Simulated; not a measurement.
**H_O (+1) in a 64-atom cell of MgO (Fm-3m)**

One charge state (+1) of a hydrogen on a lattice site in MgO (Fm-3m), run in a cell of 64 host atoms with 1 O taken out and 1 H put in.

Program: an electronic-structure code. Level of theory: plane-wave PAW DFT, LDA; relaxation and single points of a defect supercell at fixed charge in a uniform background. Results are calculated unless marked as measured.

### Step 1. The structure

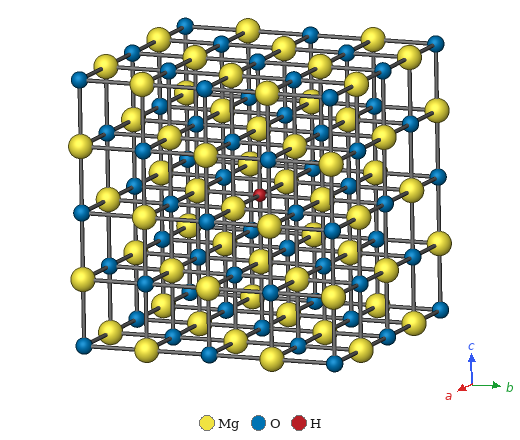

The cell as given, slightly off an axis (magnesium yellow, oxygen blue, hydrogen red). Some periodic images of atoms are drawn too.

The cell holds 64 atoms: 32 Mg, 31 O and 1 H. Cell: a = 8.318 Å, b = 8.318 Å, c = 8.318 Å, α = 90.0°, β = 90.0°, γ = 90.0°. It derives from MgO (space group Fm-3m). Nearest the centre at fractional (0.250, 0.500, 0.500): H31 at 0.00 Å, Mg12 at 2.08 Å, Mg19 at 2.08 Å, Mg25 at 2.08 Å, Mg28 at 2.08 Å, Mg27 at 2.08 Å, Mg57 at 2.08 Å, O14 at 2.94 Å. The cell carries charge +1.

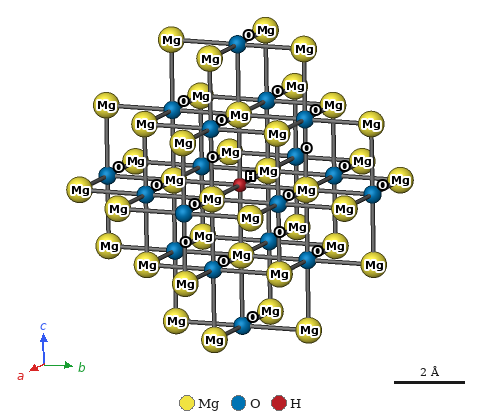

The atoms within 5 Å of the centre.

Structure file:

```xyz
64
Lattice="8.3183 0.0000 0.0000 0.0000 8.3183 0.0000 0.0000 0.0000 8.3183" Properties=species:S:1:pos:R:3 pbc="T T T"
Mg    0.0000    0.0000    0.0000
Mg    0.0000    2.0796    2.0796
Mg    2.0796    0.0000    2.0796
Mg    2.0796    2.0796    0.0000
O     0.0000    0.0000    2.0796
O     0.0000    2.0796    0.0000
O     2.0796    0.0000    0.0000
O     2.0796    2.0796    2.0796
Mg    0.0000    0.0000    4.1592
Mg    0.0000    2.0796    6.2388
Mg    2.0796    0.0000    6.2388
Mg    2.0796    2.0796    4.1592
O     0.0000    0.0000    6.2388
O     0.0000    2.0796    4.1592
O     2.0796    0.0000    4.1592
O     2.0796    2.0796    6.2388
Mg    0.0000    4.1592    0.0000
Mg    0.0000    6.2388    2.0796
Mg    2.0796    4.1592    2.0796
Mg    2.0796    6.2388    0.0000
O     0.0000    4.1592    2.0796
O     0.0000    6.2388    0.0000
O     2.0796    4.1592    0.0000
O     2.0796    6.2388    2.0796
Mg    0.0000    4.1592    4.1592
Mg    0.0000    6.2388    6.2388
Mg    2.0796    4.1592    6.2388
Mg    2.0796    6.2388    4.1592
O     0.0000    4.1592    6.2388
O     0.0000    6.2388    4.1592
H     2.0796    4.1592    4.1592
O     2.0796    6.2388    6.2388
Mg    4.1592    0.0000    0.0000
Mg    4.1592    2.0796    2.0796
Mg    6.2388    0.0000    2.0796
Mg    6.2388    2.0796    0.0000
O     4.1592    0.0000    2.0796
O     4.1592    2.0796    0.0000
O     6.2388    0.0000    0.0000
O     6.2388    2.0796    2.0796
Mg    4.1592    0.0000    4.1592
Mg    4.1592    2.0796    6.2388
Mg    6.2388    0.0000    6.2388
Mg    6.2388    2.0796    4.1592
O     4.1592    0.0000    6.2388
O     4.1592    2.0796    4.1592
O     6.2388    0.0000    4.1592
O     6.2388    2.0796    6.2388
Mg    4.1592    4.1592    0.0000
Mg    4.1592    6.2388    2.0796
Mg    6.2388    4.1592    2.0796
Mg    6.2388    6.2388    0.0000
O     4.1592    4.1592    2.0796
O     4.1592    6.2388    0.0000
O     6.2388    4.1592    0.0000
O     6.2388    6.2388    2.0796
Mg    4.1592    4.1592    4.1592
Mg    4.1592    6.2388    6.2388
Mg    6.2388    4.1592    6.2388
Mg    6.2388    6.2388    4.1592
O     4.1592    4.1592    6.2388
O     4.1592    6.2388    4.1592
O     6.2388    4.1592    4.1592
O     6.2388    6.2388    6.2388
```

Known beforehand: the electronic dielectric constant, 3.25, and the static one, 10.37, from a response run on this crystal (DFPT, PBEsol) at that run's own cell.

The cell's shortest repeat is 8.3 Å.

### Step 2. Relaxing the atoms, LDA

Each atom starts 0.05 Å or so off its site in a random direction: a symmetric start keeps its symmetry, and would miss off-centre moves and Jahn–Teller distortions. Forces are taken at the zone centre alone. The cell holds 1 electron fewer than the neutral one, with a uniform background that keeps it neutral on the whole.

Input file qp1.relax_smeared/input.yaml:

```yaml
crystal:
  lattice:
    - [4.15917207, 0.0, 0.0]
    - [0.0, 4.15917207, 0.0]
    - [0.0, 0.0, 4.15917207]
  atoms:
    - { symbol: Mg, position: [0.0, 0.0, 0.0] }
    - { symbol: Mg, position: [0.0, 0.5, 0.5] }
    - { symbol: Mg, position: [0.5, 0.0, 0.5] }
    - { symbol: Mg, position: [0.5, 0.5, 0.0] }
    - { symbol: O, position: [0.0, 0.0, 0.5] }
    - { symbol: O, position: [0.0, 0.5, 0.0] }
    - { symbol: O, position: [0.5, 0.0, 0.0] }
    - { symbol: O, position: [0.5, 0.5, 0.5] }
  supercell: [2, 2, 2]
  defects: [{ substitution: { at: 30, symbol: H } }]
total_charge: 1
basis:
  ecutwfc: 420
  xc_grid: 2
hamiltonian:
  xc: lda
kpoints:
  mp_grid: { grid: [1, 1, 1] }
scf:
  occupations: { method: fermi_dirac, width: 0.01 }
  max_iter: 60
output:
  forces: true
  charged_corrections: { epsilon: 3.25, static_epsilon: 10.37 }
relax:
  f_tol: 0.01
  max_steps: 80
  random_displacement: { amplitude: 0.05, seed: 7 }
checkpoint:
  write: "../qp1.relax_smeared.run"
  compress: false
  write_wavefunctions: true
  write_every: 100000
```

Command:

```
$ dft run input.yaml --threads 4 --pin off --max-ram 7536MiB --backend cpu --events-out ev --progress --plain --runs-dir out
```

Numbers of over 12 decimals in the logs are rounded to 6 here.

Output:

```text
[... repeated set-up lines and file paths are left out, and long positions are rounded to six places ...]
Engine: dft, x86_64-unknown-linux-gnu
Pseudopotentials: kind: paw
Pseudopotential: Mg, paw, valence charge 10, recommended cutoff 420 eV (normal), Mg.paw
Pseudopotential: O, paw, valence charge 6, recommended cutoff 420 eV (normal), O.paw
Pseudopotential: H, paw, valence charge 1, recommended cutoff 420 eV (normal), H.paw
Functional definition: SPW92
  exchange = slater_x
  correlation = pw_c
Crystal: 64 atoms, lattice volume = 575.587 Å³
Basis set: ecut = 420 eV, 11123 PW (Γ), exchange–correlation on 120×120×120 points (8 copies of the dense FFT grid, shifted against one another)
Bands: 317, of which v1, the nominal top of the filled ones, is band 253 counted from 1 (252 counted from 0)
Symmetry: 1 space group operations
k-points: 1
Non-local potential: Mg, projectors of the file, l = 0: 3, l = 1: 2, l = 2: 1
Non-local potential: O, projectors of the file, l = 0: 2, l = 1: 2, l = 2: 1
Non-local potential: H, projectors of the file, l = 0: 2, l = 1: 1
PAW form: soft (Blöchl's): semilocal exchange-correlation on the pseudo side does not see the compensation charge
PAW frozen core: Mg, regenerated for the run's functional, and the local potential with it (the file was generated under x = pbe(κ = 0.804, μ = 0.219515), c = pbe(β = 0.066725))
PAW frozen core: O, regenerated for the run's functional, and the local potential with it (the file was generated under x = pbe(κ = 0.804, μ = 0.219515), c = pbe(β = 0.066725))
PAW one-centre angular grid: Mg, 110 points (default); XC on 64 Gauss nodes
PAW one-centre angular grid: O, 110 points (default); XC on 64 Gauss nodes
PAW one-centre angular grid: H, 110 points (default); XC on 64 Gauss nodes
Initial density: superposition of atomic densities (neutral atoms scaled as one to the charged cell's electrons: chi_scale 0, normalization atom), corrected by the library's trained network
Initial wavefunctions: pseudopotential atomic-orbital guess
Functional: x = slater, c = lda
SCF iter   1: F=—  HF=-78189.085791 eV  |F-HF|=—  |Δ(HF+E_count)|=         —  Δρ=1.36e-2  dr2=1.18e0  ethr=1.77e-3  ⟨swp⟩=5.0  Hψ=1260  notcnv=0  defer=35
preconditioner: auto → Resta (q_TF=auto, 2.670 Å⁻¹)  ε∞=3.4  [insulator: Δε(μ)=5.054 eV  Ē_g=15.657 eV  σ=0.010 eV  W_gap=1.00  n_scr=178 (ndim 8)  ℏωp=24.5 eV  f_vac=0.000  D(μ)=0.00/eV (n_scr^D=0)  ε∞_Penn≈3.4]
SCF iter   2: F=—  HF=-78188.717074 eV  |F-HF|=—  |Δ(HF+E_count)|=   3.69e-1  Δρ=5.39e-3  dr2=2.63e-1  ethr=2.34e-4  ⟨swp⟩=3.0  Hψ=472  notcnv=0  defer=60
SCF iter   3: F=—  HF=-78188.615823 eV  |F-HF|=—  |Δ(HF+E_count)|=   1.01e-1  Δρ=1.42e-3  dr2=1.97e-2  ethr=5.20e-5  ⟨swp⟩=2.0  Hψ=385  notcnv=0  defer=60
SCF iter   4: F=—  HF=-78188.607595 eV  |F-HF|=—  |Δ(HF+E_count)|=   8.23e-3  Δρ=2.98e-4  dr2=5.05e-4  ethr=3.90e-6  ⟨swp⟩=2.0  Hψ=463  notcnv=0  defer=60
SCF iter   5: F=—  HF=-78188.608425 eV  |F-HF|=—  |Δ(HF+E_count)|=   8.31e-4  Δρ=1.08e-4  dr2=8.41e-5  ethr=9.99e-8  ⟨swp⟩=2.0  Hψ=510  notcnv=0  defer=60
SCF iter   6: F=—  HF=-78188.608395 eV  |F-HF|=—  |Δ(HF+E_count)|=   3.00e-5  Δρ=1.90e-5  dr2=3.45e-6  ethr=1.66e-8  ⟨swp⟩=2.0  Hψ=510  notcnv=0  defer=60
SCF iter   7: F=-78188.608394 eV  HF=-78188.608394 eV  |F-HF|=1.07e-7  |Δ(HF+E_count)|=   1.28e-6  Δρ=5.03e-6  dr2=1.28e-7  ethr=4.94e-10  ⟨swp⟩=4.0  Hψ=858  notcnv=0
SCF 1 converged in 7 iterations: F = -78188.608394 eV  dr2 = 1.28e-7
  greatest PAW one-centre occupation: 1.001 electrons in one spin orbital (limit 2), on the Mg atom at site 42 (counted from 0), in its partial waves of l = 1
relax step   1: F+E_penalty+E_count = -78188.60839380 eV  Δ(F+E_penalty+E_count) = +0.000e0 eV  max|allowed force component| = 2.081e0 eV/Å  Δτ_max = 0.0000 Å  (7 SCF iters, dr2 threshold 2.50e-6 eV, accepted)
[... the SCF cycles and remarks between the steps are left out from here to the last step ...]
relax step   2: F+E_penalty+E_count = -78189.76107338 eV  Δ(F+E_penalty+E_count) = -1.153e0 eV  max|allowed force component| = 6.938e-1 eV/Å  Δτ_max = 0.0932 Å  (5 SCF iters, dr2 threshold 1.00e-4 eV, accepted)
relax step   3: F+E_penalty+E_count = -78190.21695418 eV  Δ(F+E_penalty+E_count) = -4.559e-1 eV  max|allowed force component| = 5.039e-2 eV/Å  Δτ_max = 0.0542 Å  (5 SCF iters, dr2 threshold 3.01e-5 eV, accepted)
relax step   4: F+E_penalty+E_count = -78190.21792853 eV  Δ(F+E_penalty+E_count) = -9.744e-4 eV  max|allowed force component| = 3.167e-3 eV/Å  Δτ_max = 0.0035 Å  (5 SCF iters, dr2 threshold 1.59e-7 eV, accepted)
iter 1 solved again at ethr=2.96e-11 eV; its pass at ethr=3.10e-3 eV (dr2=1.50e-7 eV) is discarded
SCF iter   1: F=—  HF=-78190.217929 eV  |F-HF|=—  |Δ(HF+E_count)|=         —  Δρ=6.05e-6  dr2=1.46e-7  ethr=2.96e-11  ⟨swp⟩=1.0  Hψ=880  notcnv=0  defer=60
SCF iter   2: F=-78190.217929 eV  HF=-78190.217929 eV  |F-HF|=2.97e-9  |Δ(HF+E_count)|=   3.70e-8  Δρ=1.38e-6  dr2=8.04e-9  ethr=1.98e-11  ⟨swp⟩=2.0  Hψ=921  notcnv=0
SCF 5 converged in 2 iterations: F = -78190.217929 eV  dr2 = 8.04e-9
relax step   5: F+E_penalty+E_count = -78190.21792862 eV  Δ(F+E_penalty+E_count) = -8.169e-8 eV  max|allowed force component| = 3.146e-3 eV/Å  Δτ_max = 0.0000 Å  (2 SCF iters, accepted)
NSCF: frozen V_eff on 1 k-points
the band table was solved once a step of the walk had ended and its energy, with any forces and stress, was formed, with the checks that follow a solve (1107 applications of the Hamiltonian). They found nothing against the state; [...]
SCF converged after 2 iterations
Free energy (F): -78190.217929 eV
Harris-Foulkes:  -78190.217929 eV  (|F-HF|=2.97e-9)
Internal energy: -78190.217929 eV  (E = F + TS)
E sigma→0 (E₀):  -78190.217929 eV
Fermi energy:    10.762873 eV
--- Per-component energies (eV) ---
  E_band       = -9255.812033
  E_kinetic    = 8009.464747
  E_local      = -50806.370555  (includes V_loc(G=0)·N_el)
  E_nonlocal   = 4609.006840
  E_hartree    = 17576.590981
  E_xc         = -3254.705366
  E_vxc        = -4201.336832  (∫ρ·V_xc dr)
  E_paw        = -13228.670704  (= ΣΔE_a)
  E_vpaw       = -2019.839190  (= ΣTr[D̂ρ^β])
  E_aug_tail   = 0.080559  (compensation charges beyond the density's cutoff)
  E_ewald      = -41103.434336
  E_core_change = 7.819905  (= ΣΔE_core)
  E_smearing   = -0.000000  (= −TS)
  E_closure    = -0.000000  (closes the sum)
  E_deformation_potential = 18.942950  (in the stress; not in F)
  Σ components = -78190.217929   (vs F -78190.217929, Δ=0.00e0)
--- Forces (eV/Å), atoms counted from 1 ---
  atom   1  Mg    -0.00015700    -0.00016405     0.00052685
  atom   2  Mg    -0.00081659    -0.00044618    -0.00077432
  [... 9 atoms left out ...]
  atom  12  Mg    -0.00047641     0.00257679     0.00007641
  [... 1 atom left out ...]
  atom  14  O      0.00114356     0.00102037    -0.00003573
  [... 4 atoms left out ...]
  atom  19  Mg     0.00100921     0.00013294     0.00286844
  [... 4 atoms left out ...]
  atom  24  O     -0.00045817    -0.00101395     0.00095353
  atom  25  Mg     0.00314614    -0.00004649     0.00023346
  [... 1 atom left out ...]
  atom  27  Mg     0.00040974     0.00014340    -0.00296527
  atom  28  Mg    -0.00035130    -0.00299922    -0.00000983
  [... 1 atom left out ...]
  atom  30  O      0.00123457    -0.00119892    -0.00014402
  atom  31  H     -0.00029832     0.00000593    -0.00003224
  [... 25 atoms left out ...]
  atom  57  Mg    -0.00281479     0.00010587    -0.00024300
  [... 7 atoms left out ...]
  max |Σ_I F_I| component: 2.49e-5 eV/Å
--- Charged-cell corrections in eV (Makov–Payne, q = +1.000 e, ε = 10.370) ---
  F (periodic)     = -78190.217929  (uncorrected; the corrections below are reported, never added to it)
  E_corr1          = +0.236816  (monopole, q²α_M/2εL)
  F Makov-Payne    = -78189.981113  (F + E_corr1; no measured alignment; for a localised charge, not one spread in a band: unchecked)
  no potential alignment in this run, which stands beside a crystal: run the host's input off dft write-host-input, and read the two finished runs by dft place-levels (neither reads a slab, a wire or a sheet, whose cell leaves a vacuum)
--- Band table (eV) ---
  k-point 0: bands = ["-63.3866", "-63.3844", "-63.3843", "-63.3843", [... 309 left out ...] "20.4503", "20.4503", "20.4504", "20.5794"]
--- Relaxed structure (5 steps of the walk, 5 accepted, 0 SCFs on fresh bases) ---
  F+E_penalty+E_count = -78190.21792862 eV   max|allowed force component| = 3.146e-3 eV/Å
  atoms:
    - { symbol: Mg, position: [-0.000107, -0.000647, -0.000107] }
    - { symbol: Mg, position: [0.000389, 0.249230, 0.249782] }
    [... 9 atoms left out ...]
    - { symbol: Mg, position: [0.250515, 0.238793, 0.499899] }
    [... 1 atom left out ...]
    - { symbol: O, position: [0.003308, 0.252152, 0.499898] }
    [... 4 atoms left out ...]
    - { symbol: Mg, position: [0.250494, 0.499349, 0.239337] }
    [... 4 atoms left out ...]
    - { symbol: O, position: [0.250509, 0.746552, 0.252703] }
    - { symbol: Mg, position: [-0.010060, 0.499352, 0.499896] }
    [... 1 atom left out ...]
    - { symbol: Mg, position: [0.250502, 0.499351, 0.760466] }
    - { symbol: Mg, position: [0.250513, 0.759918, 0.499902] }
    [... 1 atom left out ...]
    - { symbol: O, position: [0.003304, 0.746556, 0.499899] }
    - { symbol: H, position: [0.250519, 0.499350, 0.499901] }
    [... 25 atoms left out ...]
    - { symbol: Mg, position: [0.511071, 0.499350, 0.499906] }
    [... 7 atoms left out ...]
```

The job ended after 10 s (4 threads of Intel Xeon Platinum 8488C (Sapphire Rapids), shared host; peak memory 0.94 GiB).

The steps of the relaxation:

| step | energy less that of the first step (eV) | largest force component (eV/Å) |
| --- | --- | --- |
| 1 | 0.0000 | 2.0812 |
| 2 | -1.1527 | 0.6938 |
| 3 | -1.6086 | 0.0504 |
| 4 | -1.6095 | 0.0032 |
| 5 | -1.6095 | 0.0031 |

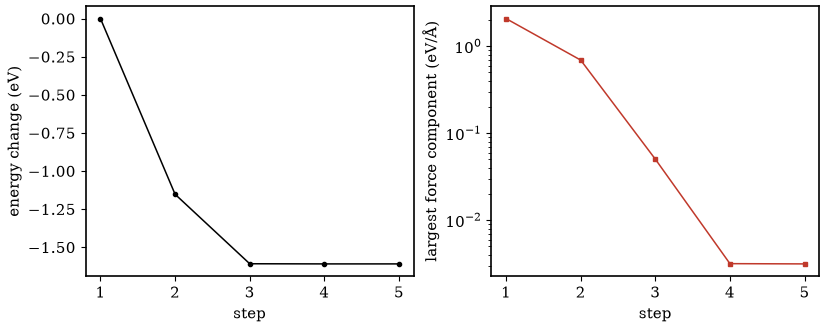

Energy and largest force along the relaxation.

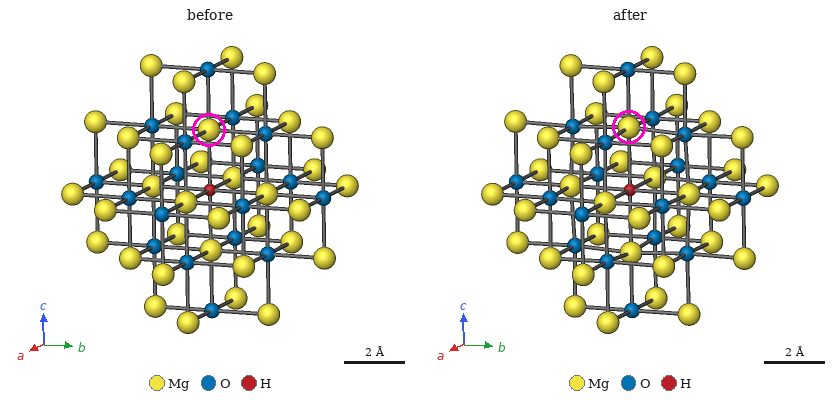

Before and after: the atoms that start within 5 Å of the centre. Mg27, which moves most, is ringed if it is among them.

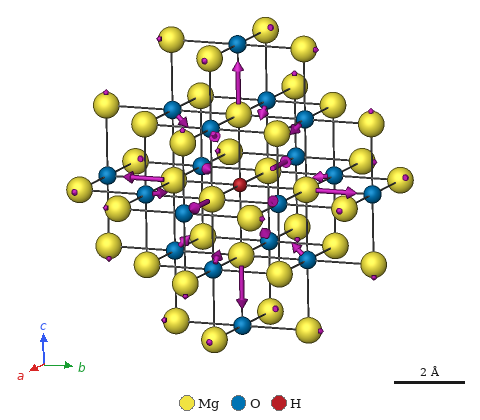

Displacements in the relaxation from the typed sites near the centre, exaggerated, the mean shift taken out; the longest in the cell stands for 0.09 Å.

The atoms that moved most (Å, from the sites as typed, ahead of the random displacement, the mean shift of all atoms taken out):

| atom | dx | dy | dz | length |
| --- | --- | --- | --- | --- |
| Mg27 | 0.000 | 0.000 | 0.088 | 0.088 |
| Mg25 | -0.088 | 0.000 | 0.000 | 0.088 |
| Mg28 | 0.000 | 0.088 | 0.000 | 0.088 |
| Mg57 | 0.088 | 0.000 | 0.000 | 0.088 |
| Mg19 | 0.000 | 0.000 | -0.088 | 0.088 |
| Mg12 | 0.000 | -0.088 | 0.000 | 0.088 |
| O24 | 0.000 | -0.023 | 0.023 | 0.033 |
| O14 | 0.023 | 0.023 | 0.000 | 0.033 |

The largest force component ends at 0.0031 eV/Å, within the tolerance of 0.01 eV/Å. The energy fell by 1.61 eV, counted from the randomly displaced start.

Neighbours of H31 at the end:

| atom | distance (Å) |
| --- | --- |
| Mg57 | 2.167 |
| Mg12 | 2.167 |
| Mg19 | 2.167 |
| Mg27 | 2.167 |
| Mg28 | 2.167 |
| Mg25 | 2.168 |
| O53 | 2.908 |
| O61 | 2.908 |
| O24 | 2.908 |
| O46 | 2.908 |
| O62 | 2.908 |
| O16 | 2.908 |
| O32 | 2.908 |
| O14 | 2.908 |
| O8 | 2.908 |
| O29 | 2.908 |

[end of part 1 of 2]

[Logs are printed without paths, hosts, clocks, repeated set-up lines and the standing remarks that a program may print on its own settings, such as how far it seeks lower states.]

[Hosts, paths, dates, database ids (printed as entryN), source tags and the programs' standing remarks are cut or masked in the printed files.]

[A defect's name tells the site on which it was built; relaxed atoms can leave that site.]

[For some hosts the program warned that the k-mesh of the response run may be too coarse for force constants and the static dielectric constant; such warnings are not shown here.]
